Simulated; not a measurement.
CH9NSSi: nudged elastic band

System: CH9NSSi.
Method: RKS PBE0-D4/def2-SVP.

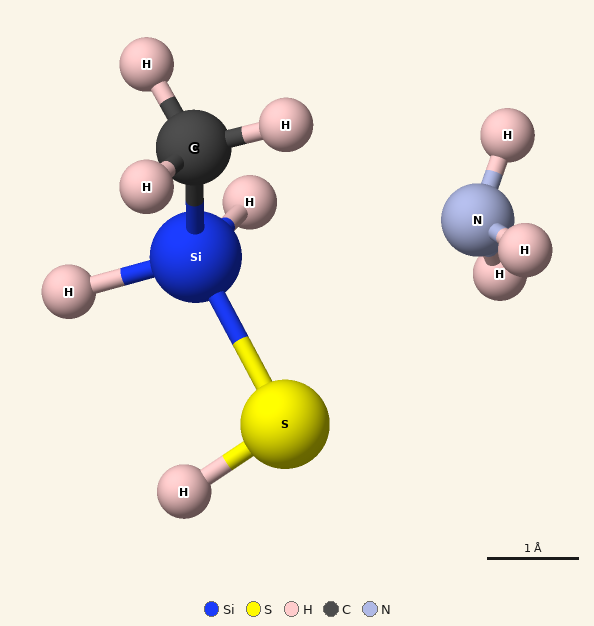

**Figure 1.** The input geometry (ball-and-stick view, seen at a tilt). Bond lengths as drawn: C–H 1.09 Å, C–Si 1.86 Å, H–N 1.01 Å, H–S 1.34 Å, H–Si 1.48 to 1.49 Å and S–Si 2.15 Å.

Input file:
```yaml
crystal:
  periodic: [false, false, false]
  atoms:
    - {symbol: Si, position_ang: [-0.990416, -0.309823, 0.558214]}
    - {symbol: S, position_ang: [0.086936, -2.075377, -0.032356]}
    - {symbol: H, position_ang: [-2.031006, -0.792645, 1.511515]}
    - {symbol: H, position_ang: [-1.697590, 0.283317, -0.603908]}
    - {symbol: C, position_ang: [0.089460, 0.941702, 1.418021]}
    - {symbol: H, position_ang: [1.913624, 0.024136, -1.842447]}
    - {symbol: N, position_ang: [0.938041, 0.295905, -1.853978]}
    - {symbol: H, position_ang: [-0.586144, -2.887961, 0.798129]}
    - {symbol: H, position_ang: [0.890960, 1.264933, 0.753589]}
    - {symbol: H, position_ang: [-0.501634, 1.814617, 1.709376]}
    - {symbol: H, position_ang: [0.530801, 0.508494, 2.318049]}
    - {symbol: H, position_ang: [0.468597, -0.307744, -2.518218]}
    - {symbol: H, position_ang: [0.888468, 1.240346, -2.216085]}
basis:
  gaussian: {orbitals: def2-SVP}
hamiltonian: {xc: pbe0, dispersion: d4}
neb:
  images: 5
  climbing: true
  max_iterations: 40
  initial_path: idpp
  final_atoms:
    - {symbol: Si, position_ang: [-0.967872, 0.658115, -0.197609]}
    - {symbol: S, position_ang: [1.643193, -2.549133, 0.244442]}
    - {symbol: H, position_ang: [-1.887309, -0.471900, 0.106083]}
    - {symbol: H, position_ang: [-1.814800, 1.830015, -0.575902]}
    - {symbol: C, position_ang: [0.088213, 1.109807, 1.265640]}
    - {symbol: H, position_ang: [1.084593, -1.571763, -0.511335]}
    - {symbol: N, position_ang: [0.063144, 0.095098, -1.479556]}
    - {symbol: H, position_ang: [0.451199, -3.102060, 0.514011]}
    - {symbol: H, position_ang: [0.776664, 1.921796, 1.016036]}
    - {symbol: H, position_ang: [-0.534449, 1.448738, 2.097245]}
    - {symbol: H, position_ang: [0.675203, 0.249821, 1.596054]}
    - {symbol: H, position_ang: [-0.378143, -0.329198, -2.282675]}
    - {symbol: H, position_ang: [0.800466, 0.710563, -1.792534]}
```

Machine: 8 threads of AMD EPYC, 31 GiB of memory available, shared host.

Run as:
```bash
dft run in.yaml --threads 8 --pin off --events-out ev --progress --plain --max-ram 19148MiB
```

Output:
```
Functional definition: PBE0
  name "PBE0"
  cite "Adamo & Barone, J. Chem. Phys. 110, 6158 (1999) doi:10.1063/1.478522"
  cite "Perdew, Burke & Ernzerhof, Phys. Rev. Lett. 77, 3865 (1996) doi:10.1103/PhysRevLett.77.3865"
  parent pbe
  parameter a = 0.25
  parameter kappa = 0.804
  parameter beta = 0.06672455060314922
  exchange = (1 - a)*pbe_x(kappa = kappa, mu = beta*pi^2/3) + a*exact_x
  correlation = pbe_c(beta = beta)
1167 factors; integrals over basis functions are off by at most 4.3e-4 eV
mean field evaluation 1: about -21361.7958 eV, gradient 6.0e1 eV
mean field evaluation 2: about -21357.4753 eV, gradient 7.2e1 eV
mean field evaluation 4: about -21369.6249 eV, gradient 2.4e0 eV
mean field evaluation 8: about -21369.6533 eV, gradient 7.8e-2 eV
mean field -21369.65329761 eV, -785.3202738158 hartree, gradient 5.7e-5 eV, S^2 0.000000; 0 other end points of the search recorded, 0 dependent functions left out
the calculation of the forces begins
reference -21369.65332769 eV, -785.3202749214 hartree; 26, 26 occupied and 83, 83 virtual orbitals, 1167 factors
1169 factors; integrals over basis functions are off by at most 7.4e-4 eV
mean field evaluation 16: about -21361.8349 eV, gradient 6.0e1 eV
mean field -21369.52236489 eV, -785.3154621271 hartree, gradient 2.4e-5 eV, S^2 0.000000; 0 other end points of the search recorded, 0 dependent functions left out
[... from here on the field's lines of each further geometry are left out, up to the last ...]
WARN: NEB end point (image 0): max|allowed force component| = 3.918e-1 eV/Å (the criterion of neb.relax_end_points is 1.000e-2). That is over neb.f_tol: it is no minimum, so the barrier can be far off. Relax it first
WARN: NEB end point (image 6): max|allowed force component| = 2.521e-1 eV/Å (the criterion of neb.relax_end_points is 1.000e-2). That is over neb.f_tol: it is no minimum, so the barrier can be far off. Relax it first
NEB iter   1: max|band force component| = 5.288e0 eV/Å  barrier→ = 4.6839 eV  barrier← = 4.5350 eV  Δτ_max = 0.2000 Å  (184 SCF iters)
NEB iter   2: max|band force component| = 4.269e0 eV/Å  barrier→ = 2.9536 eV  barrier← = 2.8047 eV  Δτ_max = 0.2000 Å  (144 SCF iters)
NEB iter   3: max|band force component| = 1.013e1 eV/Å  barrier→ = 1.6501 eV  barrier← = 1.5012 eV  Δτ_max = 0.1007 Å  (141 SCF iters)
NEB iter   4: max|band force component| = 1.835e0 eV/Å  barrier→ = 1.2918 eV  barrier← = 1.1429 eV  Δτ_max = 0.1984 Å  (133 SCF iters)
NEB iter   5: max|band force component| = 1.595e0 eV/Å  barrier→ = 1.0191 eV  barrier← = 0.8702 eV  Δτ_max = 0.1513 Å  (134 SCF iters)
NEB iter   6: max|band force component| = 7.174e-1 eV/Å  barrier→ = 0.8954 eV  barrier← = 0.7465 eV  Δτ_max = 0.1640 Å  (138 SCF iters)
NEB iter   7: max|band force component| = 4.221e-1 eV/Å  barrier→ = 0.8589 eV  barrier← = 0.7100 eV  CI = image 4  Δτ_max = 0.1840 Å  (135 SCF iters)
NEB iter   8: max|band force component| = 1.010e0 eV/Å  barrier→ = 0.9475 eV  barrier← = 0.7986 eV  CI = image 4  Δτ_max = 0.0964 Å  (138 SCF iters)
NEB iter   9: max|band force component| = 1.099e0 eV/Å  barrier→ = 0.9577 eV  barrier← = 0.8088 eV  CI = image 4  Δτ_max = 0.1497 Å  (126 SCF iters)
NEB iter  10: max|band force component| = 3.427e-1 eV/Å  barrier→ = 0.9207 eV  barrier← = 0.7718 eV  CI = image 4  Δτ_max = 0.0797 Å  (135 SCF iters)
NEB iter  11: max|band force component| = 2.526e-1 eV/Å  barrier→ = 0.9127 eV  barrier← = 0.7638 eV  CI = image 4  Δτ_max = 0.0703 Å  (127 SCF iters)
NEB iter  12: max|band force component| = 1.140e-1 eV/Å  barrier→ = 0.9092 eV  barrier← = 0.7603 eV  CI = image 4  Δτ_max = 0.0634 Å  (126 SCF iters)
NEB iter  13: max|band force component| = 9.276e-2 eV/Å  barrier→ = 0.9058 eV  barrier← = 0.7569 eV  CI = image 4  Δτ_max = 0.0544 Å  (128 SCF iters)
NEB iter  14: max|band force component| = 5.171e-2 eV/Å  barrier→ = 0.9050 eV  barrier← = 0.7561 eV  CI = image 4  Δτ_max = 0.0365 Å  (125 SCF iters)
the calculation of the forces begins
reference -21369.22861037 eV, -785.3046668476 hartree; 26, 26 occupied and 83, 83 virtual orbitals, 1169 factors
these checks for a lower state are left out or cut short: stability, starts, cluster_reference, orbital_swaps, neighbouring_geometries, increment
1167 factors; integrals over basis functions are off by at most 1.5e-3 eV
mean field -21368.76531867 eV, -785.2876411917 hartree, gradient 1.2e-6 eV, S^2 0.000000; 0 other end points of the search recorded, 0 dependent functions left out
the calculation of the forces begins
reference -21368.76534611 eV, -785.2876422003 hartree; 26, 26 occupied and 83, 83 virtual orbitals, 1167 factors
NEB iter  15: max|band force component| = 4.800e-2 eV/Å  barrier→ = 0.9041 eV  barrier← = 0.7552 eV  CI = image 4  CI's point: of a kind that is not told: the force calls were inconclusive, a negative curvature could not be distinguished from the path's own, the only one lies far off the path, or fixed occupations may fill a level only in part  Δτ_max = 0.0000 Å  (1361 SCF iters)
```

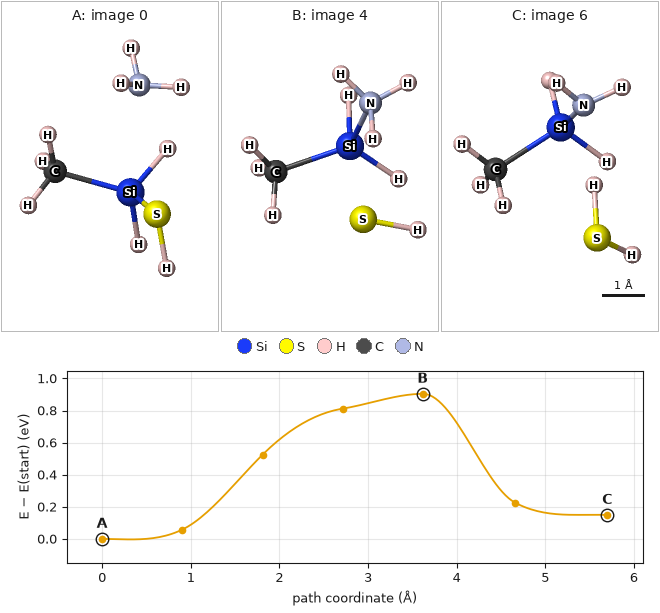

**Figure 2.** Images of the last band (counted from 0; ball-and-stick, seen at a tilt) above the energy along the path; the line is a cubic interpolation that uses the forces. The highest image is number 4, 0.904 eV above the start and 0.755 eV above the end (the climbing image); the end lies 0.149 eV above the start. The path is 5.70 Å long. The band converged in 15 iterations. The end points carry forces over 0.1 eV/Å, so they aren't fully relaxed minima and the barriers are approximate.

```
Total energy: -21368.97654633 eV, -785.2954036650 hartree
Atom 0 at    -0.760721     0.148389     0.035404 Å, force    -0.017944    -0.006254     0.013241 eV/Å
Atom 1 at     1.262515    -1.650010     0.899739 Å, force     0.006162     0.003024     0.000805 eV/Å
Atom 2 at    -1.641931    -0.920016     0.567846 Å, force     0.008442     0.009863    -0.000912 eV/Å
Atom 3 at    -1.714038     0.996639    -0.791692 Å, force     0.005641    -0.009831     0.006871 eV/Å
Atom 4 at     0.113289     1.410087     1.100118 Å, force    -0.030024     0.019017    -0.005092 eV/Å
Atom 5 at     0.904155    -1.115514    -0.926249 Å, force    -0.004909     0.005419    -0.002958 eV/Å
Atom 6 at     0.203721    -0.465729    -1.481539 Å, force     0.010321     0.018426     0.002726 eV/Å
Atom 7 at     0.456595    -2.733012     0.836462 Å, force    -0.002216     0.003773    -0.000002 eV/Å
Atom 8 at     0.888615     1.922251     0.506811 Å, force     0.011720    -0.012010     0.009204 eV/Å
Atom 9 at    -0.609898     2.176922     1.422371 Å, force     0.007330    -0.006703    -0.008542 eV/Å
Atom 10 at     0.592830     0.937296     1.966196 Å, force     0.004566    -0.011374    -0.007022 eV/Å
Atom 11 at    -0.373470    -0.989999    -2.142913 Å, force    -0.004671     0.000950    -0.002179 eV/Å
Atom 12 at     0.678436     0.282597    -1.992653 Å, force     0.005582    -0.014299    -0.006141 eV/Å
Dipole moment:    -0.371581     0.414430    -0.980066 e Å
```

The last band as extended XYZ (Å, eV, eV/Å):
```
13
Properties=species:S:1:pos:R:3:forces:R:3 image=0 energy=-21369.88065
Si   -0.9904   -0.3098    0.5582    0.0594   0.0693  -0.1347
S     0.0869   -2.0754   -0.0324    0.1974  -0.0083  -0.1796
H    -2.0310   -0.7926    1.5115   -0.1057  -0.0481   0.1043
H    -1.6976    0.2833   -0.6039   -0.1021   0.0683  -0.0985
C     0.0895    0.9417    1.4180   -0.0936  -0.0708  -0.0135
H     1.9136    0.0241   -1.8424    0.2263  -0.0616  -0.0268
N     0.9380    0.2959   -1.8540   -0.1791  -0.0476   0.3918
H    -0.5861   -2.8880    0.7981   -0.0940  -0.1558   0.1261
H     0.8910    1.2649    0.7536    0.2044   0.0695  -0.2086
H    -0.5016    1.8146    1.7094   -0.1497   0.2297   0.0786
H     0.5308    0.5085    2.3180    0.1237  -0.1160   0.2412
H     0.4686   -0.3077   -2.5182   -0.0890  -0.1407  -0.1721
H     0.8885    1.2403   -2.2161    0.0021   0.2120  -0.1082
13
Properties=species:S:1:pos:R:3:forces:R:3 image=1 energy=-21369.82261
Si   -0.8445   -0.2464    0.4610   -0.0512  -0.0272   0.0373
S     0.4047   -1.9981    0.1632   -0.0803  -0.0259  -0.1294
H    -1.9007   -0.7612    1.3980    0.0041   0.0082   0.1015
H    -1.6152    0.2503   -0.7188   -0.0196  -0.0914   0.0254
C     0.0855    1.1144    1.3568   -0.0211  -0.0050  -0.0090
H     1.6076   -0.4503   -1.7704    0.1002   0.0621  -0.0638
N     0.7677    0.1244   -1.7613    0.0562   0.0172   0.0165
H    -0.4129   -2.8872    0.7600   -0.0569  -0.0020   0.1282
H     0.8687    1.5661    0.7324   -0.0155  -0.0377  -0.0340
H    -0.6152    1.9046    1.6717    0.0029  -0.0021  -0.0125
H     0.5550    0.6930    2.2587    0.0054   0.0144   0.0051
H     0.1041   -0.3379   -2.3817    0.0398   0.0531  -0.0141
H     0.9953    1.0281   -2.1697    0.0360   0.0363  -0.0511
13
Properties=species:S:1:pos:R:3:forces:R:3 image=2 energy=-21369.35629
Si   -0.7355   -0.1535    0.3454   -0.0577  -0.0347   0.0783
S     0.7015   -1.8372    0.6165   -0.1184  -0.0934  -0.1287
H    -1.8444   -0.7575    1.1629   -0.0288   0.0570   0.2889
H    -1.5762    0.4488   -0.7512   -0.0568  -0.2400  -0.0017
C     0.1045    1.2384    1.2877   -0.0193  -0.0078   0.0157
H     1.3759   -0.7084   -1.5716    0.1334   0.0930  -0.1206
N     0.5672   -0.1042   -1.7026    0.1114   0.0831  -0.0836
H    -0.1670   -2.8663    0.6125   -0.1258   0.0076   0.0877
H     0.8894    1.7362    0.6989   -0.0137  -0.0287  -0.0370
H    -0.6371    1.9976    1.5816   -0.0020   0.0083  -0.0174
H     0.5651    0.8268    2.1979   -0.0004   0.0402   0.0142
H    -0.0734   -0.5922   -2.3295    0.0834   0.0499  -0.0016
H     0.8299    0.7714   -2.1488    0.0946   0.0655  -0.0941
13
Properties=species:S:1:pos:R:3:forces:R:3 image=3 energy=-21369.06893
Si   -0.6573   -0.0574    0.1942    0.0043   0.0003   0.0081
S     0.9166   -1.6894    0.8987   -0.0264   0.0047   0.0037
H    -1.7719   -0.8602    0.8088   -0.0033   0.0059   0.0390
H    -1.5566    0.7694   -0.7474    0.0137  -0.0452   0.0212
C     0.1244    1.3254    1.2045   -0.0100   0.0024  -0.0048
H     1.1706   -0.9337   -1.3544    0.0333   0.0350  -0.0394
N     0.3654   -0.3396   -1.5904    0.0105  -0.0313  -0.0142
H     0.1464   -2.7725    0.6656   -0.0364  -0.0099  -0.0002
H     0.8940    1.8501    0.6146    0.0024  -0.0063  -0.0007
H    -0.6434    2.0680    1.4718   -0.0012  -0.0006  -0.0118
H     0.5966    0.9349    2.1166    0.0045   0.0134   0.0104
H    -0.2333   -0.8345   -2.2545    0.0132   0.0143  -0.0054
H     0.6488    0.5394   -2.0282   -0.0046   0.0175  -0.0057
13
Properties=species:S:1:pos:R:3:forces:R:3 image=4 energy=-21368.97652
Si   -0.7607    0.1484    0.0354   -0.0179  -0.0063   0.0132
S     1.2625   -1.6500    0.8997    0.0062   0.0030   0.0008
H    -1.6419   -0.9200    0.5678    0.0084   0.0099  -0.0009
H    -1.7140    0.9966   -0.7917    0.0056  -0.0098   0.0069
C     0.1133    1.4101    1.1001   -0.0300   0.0190  -0.0051
H     0.9042   -1.1155   -0.9262   -0.0049   0.0054  -0.0030
N     0.2037   -0.4657   -1.4815    0.0103   0.0184   0.0027
H     0.4566   -2.7330    0.8365   -0.0022   0.0038   0.0000
H     0.8886    1.9223    0.5068    0.0117  -0.0120   0.0092
H    -0.6099    2.1769    1.4224    0.0073  -0.0067  -0.0085
H     0.5928    0.9373    1.9662    0.0046  -0.0114  -0.0070
H    -0.3735   -0.9900   -2.1429   -0.0047   0.0009  -0.0022
H     0.6784    0.2826   -1.9927    0.0056  -0.0143  -0.0061
13
Properties=species:S:1:pos:R:3:forces:R:3 image=5 energy=-21369.65460
Si   -0.9268    0.3307   -0.2006   -0.0604   0.0735  -0.0782
S     1.5909   -1.9152    0.9347    0.1221  -0.1247   0.0004
H    -1.5765   -0.8040    0.5253    0.0223   0.0339  -0.0314
H    -2.0213    1.1412   -0.8221   -0.1044   0.0647   0.0035
C     0.0757    1.4520    0.9181   -0.0280  -0.0005  -0.0471
H     1.1517   -1.3804   -0.2638    0.0782  -0.0709   0.1986
N     0.0849   -0.3915   -1.4554   -0.0390   0.0505   0.0018
H     0.5099   -2.7170    1.0244    0.0106  -0.0118   0.0175
H     0.8404    1.9977    0.3427   -0.0078   0.0144  -0.0169
H    -0.5928    2.2010    1.3711    0.0144  -0.0142   0.0242
H     0.5854    0.8936    1.7166   -0.0004  -0.0580  -0.0720
H    -0.3739   -1.0512   -2.0796   -0.0007   0.0184   0.0020
H     0.6526    0.2430   -2.0114   -0.0068   0.0247  -0.0025
13
Properties=species:S:1:pos:R:3:forces:R:3 image=6 energy=-21369.73175
Si   -1.0235    0.4770   -0.3659   -0.1217   0.0807   0.1287
S     1.8550   -2.1786    1.0347    0.2521   0.0288   0.0680
H    -1.8386   -0.5361    0.3578   -0.0926  -0.0918   0.0683
H    -1.9733    1.3787   -1.0859   -0.1038   0.0947  -0.0636
C     0.0233    1.4868    0.7937   -0.0820  -0.0490  -0.0714
H     1.2003   -1.5707    0.0147   -0.1055   0.0984  -0.1835
N     0.0223   -0.4263   -1.4212    0.1477  -0.1462   0.1232
H     0.7195   -2.6840    1.5391   -0.1800  -0.0776   0.0724
H     0.6360    2.2058    0.2429    0.1604   0.1872  -0.1429
H    -0.6070    2.0515    1.4852   -0.1620   0.1528   0.1833
H     0.6871    0.8412    1.3733    0.1834  -0.1988   0.1373
H    -0.3997   -1.1356   -2.0032   -0.1056  -0.2123  -0.1686
H     0.6987    0.0903   -1.9653    0.2095   0.1330  -0.1512
```

Key numbers:

- outcome: converged
- barrier, forward: 0.904 eV
- barrier, backward: 0.755 eV
- dipole moment (one image of the band): 5.41 D
- wall time: 51 s (CPU time 5.6 min)
- peak memory: 0.61 GiB
